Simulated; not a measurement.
Run report: C, single-point calculation

The run: single-point calculation of C (16 atoms in the cell). Method and program: DFT r2SCAN, scalar-relativistic, plane waves, PAW, no spin polarisation.

The structure derives from an entry of the Crystallography Open Database. Figures and captions count atoms from 1; the log counts them from 0 in places.

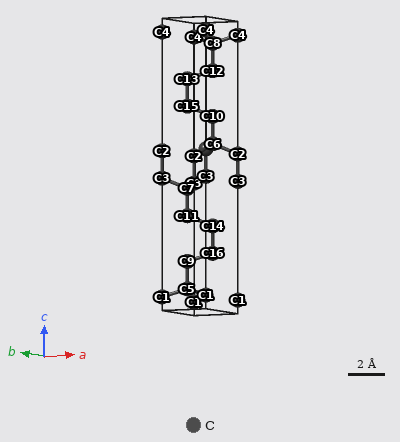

*The input geometry (ball-and-stick view of the cell of the calculation, seen at an oblique angle; atoms are numbered from 1 in the order of the input). An atom can appear more than once, as a periodic image.*

Near neighbours in the periodic cell (some may lie outside the picture): C has 4 C at 1.54 Å.

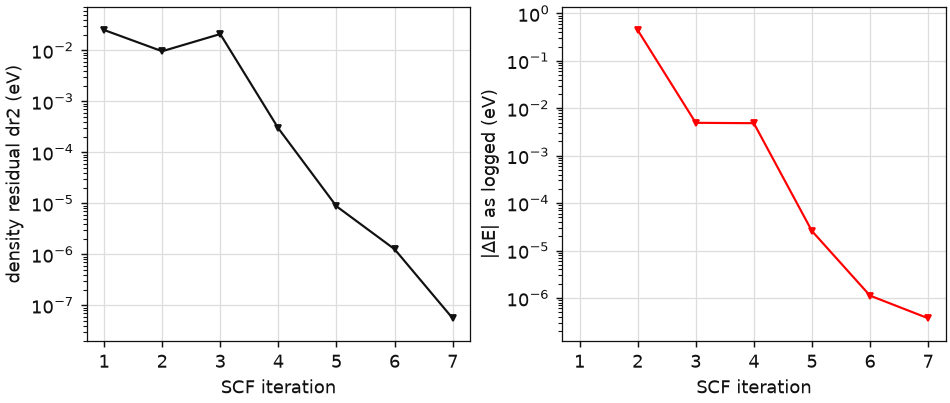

*Convergence of the self-consistent field: density residual dr2 and size of the energy change against the SCF iteration.*

The residual comes down, with one marked jump up, by a factor of about 2, at step 3.

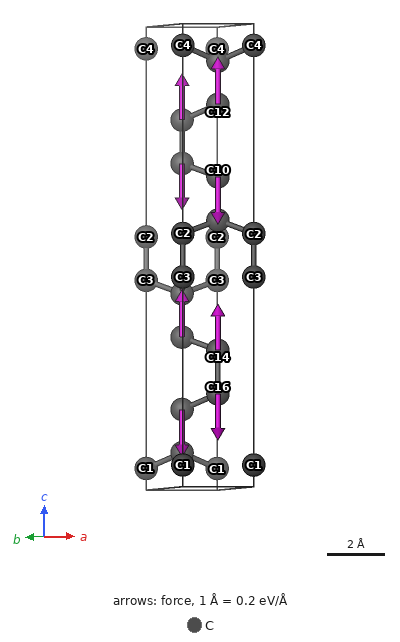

*Forces on the atoms as pink arrows (ball-and-stick view of the cell of the calculation, seen at an oblique angle; atoms are numbered from 1 in the order of the input); the smallest are left out.*

The largest act on C9, C10, C11, C12 (0.34 eV/Å); C13, C14, C15, C16 (0.34 eV/Å). The geometry is not a stationary point of this energy.

The input that produced these results follows, with the program's output.

### The input
```yaml
crystal:
  lattice:
    - [2.5221, 0.0, 0.0]
    - [-1.26105, 2.1842026709, 0.0]
    - [0.0, 0.0, 16.4743]
  atoms:
    - { symbol: C, position: [0.0, 0.0, 0.04688] }
    - { symbol: C, position: [0.0, 0.0, 0.54688] }
    - { symbol: C, position: [0.0, 0.0, 0.45312] }
    - { symbol: C, position: [0.0, 0.0, 0.95312] }
    - { symbol: C, position: [0.3333333333, 0.6666666667, 0.07813] }
    - { symbol: C, position: [0.6666666667, 0.3333333333, 0.57813] }
    - { symbol: C, position: [0.3333333333, 0.6666666667, 0.42187] }
    - { symbol: C, position: [0.6666666667, 0.3333333333, 0.92187] }
    - { symbol: C, position: [0.3333333333, 0.6666666667, 0.17188] }
    - { symbol: C, position: [0.6666666667, 0.3333333333, 0.67188] }
    - { symbol: C, position: [0.3333333333, 0.6666666667, 0.32812] }
    - { symbol: C, position: [0.6666666667, 0.3333333333, 0.82812] }
    - { symbol: C, position: [0.3333333333, 0.6666666667, 0.79688] }
    - { symbol: C, position: [0.6666666667, 0.3333333333, 0.29688] }
    - { symbol: C, position: [0.3333333333, 0.6666666667, 0.70312] }
    - { symbol: C, position: [0.6666666667, 0.3333333333, 0.20312] }
basis:
  ecutwfc: 500
kpoints:
  mp_grid: { grid: [12, 12, 1] }
hamiltonian:
  xc: r2scan
scf:
  occupations: { method: gaussian, width: 0.1 }
output:
  forces: true
  stress: true
  eigenvalues: true
```

Launch command:
```bash
dft run input.yaml --threads 4 --pin off --max-ram 10240MiB --backend cpu --events-out ev --progress --plain --runs-dir out
```

### The program's output
```
Engine: dft, aarch64-unknown-linux-gnu
Pseudopotentials: kind: paw
Pseudopotential: C, paw, valence charge 4, recommended cutoff 500 eV (meta_gga), C.paw
Functional definition: r2SCAN
  parameter k0 = 0.174
  parameter k1 = 0.065
  parameter a1 = 4.9479
  exchange = r2scan_x(k0 = k0, k1 = k1, a1 = a1)
  correlation = r2scan_c
Crystal: 16 atoms, lattice volume = 90.753 Å³
Basis set: ecut = 500 eV, 2299 PW (Γ), exchange–correlation on 80×80×500 points (64 copies of the dense FFT grid, shifted against one another)
Bands: 48, of which v1, the nominal top of the filled ones, is band 32 counted from 1 (31 counted from 0)
Symmetry: 24 space group operations
Space group: P63/mmc (ITA 194), of the structure as read, at distance tolerance 4.5e-5 Å
k-points: 19 of 144
Non-local potential: C, projectors of the file, l = 0: 2, l = 1: 2, l = 2: 1
PAW form: soft (Blöchl's): semilocal exchange-correlation on the pseudo side does not see the compensation charge
PAW frozen core: C, regenerated for the run's functional (the file was generated under x = pbe(κ = 0.804, μ = 0.2195149727645171), c = pbe(β = 0.06672455060314922))
PAW one-centre angular grid: C, 302 points (default); XC on 239 of its mesh's 2573 points in the sphere
Initial density: superposition of atomic densities (neutral atoms: chi_scale 0, normalization atom), corrected by the library's trained network
Initial wavefunctions: pseudopotential atomic-orbital guess
Functional: x = r2scan, c = r2scan; τ floored in thin density (d = 2e-4 eV/Å³)
SCF iter   1: F=—  HF=-4024.339225 eV  |F-HF|=—  |Δ(HF+E_count)|=         —  Δρ=9.32e-3  dr2=2.50e-2  dr2_τ=3.04e0  ethr=1.77e-3  ⟨swp⟩=6.3  Hψ=4271  notcnv=0  defer=14
preconditioner: auto → none  [insulator: Δε(μ)=4.532 eV  Ē_g=18.036 eV  σ=0.100 eV  W_gap=1.00  n_scr=12 (ndim 8)  ℏωp=31.2 eV  f_vac=0.000  D(μ)=0.00/eV (n_scr^D=0)  ε∞_Penn≈4.0]
SCF iter   2: F=—  HF=-4024.786538 eV  |F-HF|=—  |Δ(HF+E_count)|=   4.47e-1  Δρ=5.71e-3  dr2=9.57e-3  dr2_τ=5.66e-4  ethr=3.91e-5  ⟨swp⟩=2.3  Hψ=1850  notcnv=0  defer=174
SCF iter   3: F=—  HF=-4024.791468 eV  |F-HF|=—  |Δ(HF+E_count)|=   4.93e-3  Δρ=2.08e-3  dr2=2.08e-2  dr2_τ=3.88e-4  ethr=1.50e-5  ⟨swp⟩=2.9  Hψ=1651  notcnv=0  defer=41
automatic band count: iteration 3 solves 41 bands in place of 48: the levels show a gap, and the empty bands left out lie too high to hold charge; the band table lists the bands solved (type scf.n_extra_bands for more)
SCF iter   4: F=—  HF=-4024.786631 eV  |F-HF|=—  |Δ(HF+E_count)|=   4.84e-3  Δρ=6.68e-4  dr2=2.95e-4  dr2_τ=3.35e-5  ethr=1.50e-5  ⟨swp⟩=2.2  Hψ=1184  notcnv=0  defer=41
SCF iter   5: F=—  HF=-4024.786605 eV  |F-HF|=—  |Δ(HF+E_count)|=   2.58e-5  Δρ=1.04e-4  dr2=8.74e-6  dr2_τ=1.49e-6  ethr=4.61e-7  ⟨swp⟩=2.4  Hψ=1306  notcnv=0  defer=41
SCF iter   6: F=—  HF=-4024.786606 eV  |F-HF|=—  |Δ(HF+E_count)|=   1.12e-6  Δρ=5.84e-5  dr2=1.26e-6  dr2_τ=2.26e-7  ethr=1.37e-8  ⟨swp⟩=2.0  Hψ=1276  notcnv=0  defer=41
SCF iter   7: F=-4024.786607 eV  HF=-4024.786607 eV  |F-HF|=2.61e-8  |Δ(HF+E_count)|=   3.73e-7  Δρ=1.40e-5  dr2=5.56e-8  dr2_τ=1.33e-8  ethr=1.56e-10  ⟨swp⟩=8.6  Hψ=3893  notcnv=0
SCF 1 converged in 7 iterations: F = -4024.786607 eV  dr2 = 5.56e-8
  greatest PAW one-centre occupation: 0.659 electrons in one spin orbital (limit 2), on the C atom at site 15 (counted from 0), in its partial waves of l = 0
SCF converged after 7 iterations
Free energy (F): -4024.786607 eV
Harris-Foulkes:  -4024.786607 eV  (|F-HF|=2.61e-8)
Internal energy: -4024.786607 eV  (E = F + TS)
E sigma→0 (E₀):  -4024.786607 eV
Fermi energy:    15.652788 eV
--- Per-component energies (eV) ---
  E_band       = 242.085250
  E_kinetic    = 1473.061320
  E_local      = -971.016775  (includes V_loc(G=0)·N_el)
  E_nonlocal   = 420.231613
  E_hartree    = 214.339462
  E_xc         = -766.919404
  E_vxc        = -1059.764973  (∫ρ·V_xc dr)
  E_paw        = -1611.453017  (= ΣΔE_a)
  E_vpaw       = -105.032179  (= ΣTr[D̂ρ^β])
  E_aug_tail   = 0.000067  (compensation charges beyond the density's cutoff)
  E_vtau       = 55.926810  (kinetic-family band-sum trace: ∫τ·v_τ [+ j·A + Jᵃ·Aᵃ] dr)
  E_ewald      = -2782.633493
  E_core_change = -0.396380  (= ΣΔE_core)
  E_smearing   = -0.000000  (= −TS)
  E_closure    = -0.000000  (closes the sum)
  Σ components = -4024.786607   (vs F -4024.786607, Δ=0.00e0)
--- Forces (eV/Å), atoms counted from 1 ---
  atom   1  C     -0.00000000    -0.00000000    -0.01426540
  atom   2  C     -0.00000000     0.00000000    -0.01426540
  atom   3  C     -0.00000000    -0.00000000     0.01426540
  atom   4  C     -0.00000000     0.00000000     0.01426540
  atom   5  C     -0.00000000     0.00000000     0.02061344
  atom   6  C      0.00000000    -0.00000000     0.02061344
  atom   7  C     -0.00000000     0.00000000    -0.02061344
  atom   8  C      0.00000000    -0.00000000    -0.02061344
  atom   9  C      0.00000000    -0.00000000    -0.34376957
  atom  10  C      0.00000000     0.00000000    -0.34376957
  atom  11  C      0.00000000    -0.00000000     0.34376957
  atom  12  C      0.00000000     0.00000000     0.34376957
  atom  13  C     -0.00000000    -0.00000000     0.33547675
  atom  14  C     -0.00000000     0.00000000     0.33547675
  atom  15  C      0.00000000    -0.00000000    -0.33547675
  atom  16  C      0.00000000     0.00000000    -0.33547675
  max |Σ_I F_I| component: 7.40e-17 eV/Å
--- Stress (GPa, compression-positive) ---
       -4.341106       0.000000       0.000000
        0.000000      -4.341106       0.000000
        0.000000       0.000000       2.113737
  P = ⅓ Tr σ = -2.1895 GPa (-21.895 kbar)
--- Band table (eV; the first three rows and the last of 19) ---
  k-point 0: bands = ["-9.3918", "-8.9606", "-8.9192", "-7.6118", "-7.5875", "-5.4552", "-5.4439", "-3.4298", "-0.7467", "2.0056", "2.0391", "6.2942", "6.3317", "10.2621", "10.2621", "10.5088", "10.5088", "10.6401", "10.6401", "10.6815", "10.7535", "11.3958", "11.3958", "11.5085", "11.5085", "12.5963", "12.5963", "12.7093", "12.7093", "13.2443", "13.3618", "13.3618", "19.0032", "19.0032", "19.2969", "19.7092", "19.7092", "20.0997", "20.0997", "20.3418", "20.7152"]
  k-point 1: bands = ["-9.2135", "-8.7832", "-8.7414", "-7.4368", "-7.4121", "-5.2858", "-5.2739", "-3.2697", "-0.5865", "2.1434", "2.1775", "6.3747", "6.4127", "9.3426", "9.6189", "9.7400", "9.8582", "10.1422", "10.2444", "10.4572", "10.5693", "10.7187", "10.7655", "11.0848", "11.1702", "11.7966", "11.9600", "12.3362", "12.4174", "12.5998", "12.9747", "13.0912", "19.0492", "19.4111", "19.5142", "19.6695", "20.0070", "20.1522", "20.4772", "20.8168", "21.0769"]
  k-point 2: bands = ["-8.6808", "-8.2534", "-8.2101", "-6.9147", "-6.8884", "-4.7810", "-4.7670", "-2.7919", "-0.1217", "2.5331", "2.5684", "6.5050", "6.5476", "7.2496", "7.5951", "7.7064", "8.5497", "8.6807", "8.9741", "9.3059", "9.3719", "9.8159", "9.8743", "10.3284", "10.3755", "10.5152", "10.8001", "10.9154", "11.6625", "11.6960", "12.3216", "12.4101", "18.6457", "19.1664", "19.4664", "20.2673", "20.3628", "20.5914", "21.0685", "21.2298", "21.4343"]
  k-point 18: bands = ["-1.9143", "-1.9143", "-1.6541", "-1.6541", "-1.6156", "-1.6014", "-1.3800", "-1.3800", "0.8260", "0.8260", "1.0835", "1.1611", "1.1611", "1.3215", "2.2395", "2.2395", "2.7161", "3.5435", "3.7332", "3.7332", "4.5050", "4.8238", "4.8238", "5.5644", "6.6902", "6.6902", "7.5008", "7.9738", "7.9738", "8.0686", "8.4626", "8.4626", "18.9819", "20.1044", "20.5002", "20.5002", "21.1051", "21.1051", "22.3119", "24.2995", "24.2995"]
```

### Key numbers

| quantity | value |
| --- | --- |
| outcome | converged |
| space group (tolerance 0.01 Å) | P6₃/mmc (194) |
| electrons treated | 64 |
| free energy | −4024.7866 eV |
| Fermi energy | 15.653 eV |
| gap on the k-point mesh | 4.58 eV |
| pressure | −2.19 GPa |
| largest force (length of the vector) | 0.344 eV/Å |
| hardware | 4 threads of Arm Neoverse V1, 24 GiB of memory available, shared host |
| wall time | 4.1 s (CPU time 15 s) |
| peak memory | 0.61 GiB |
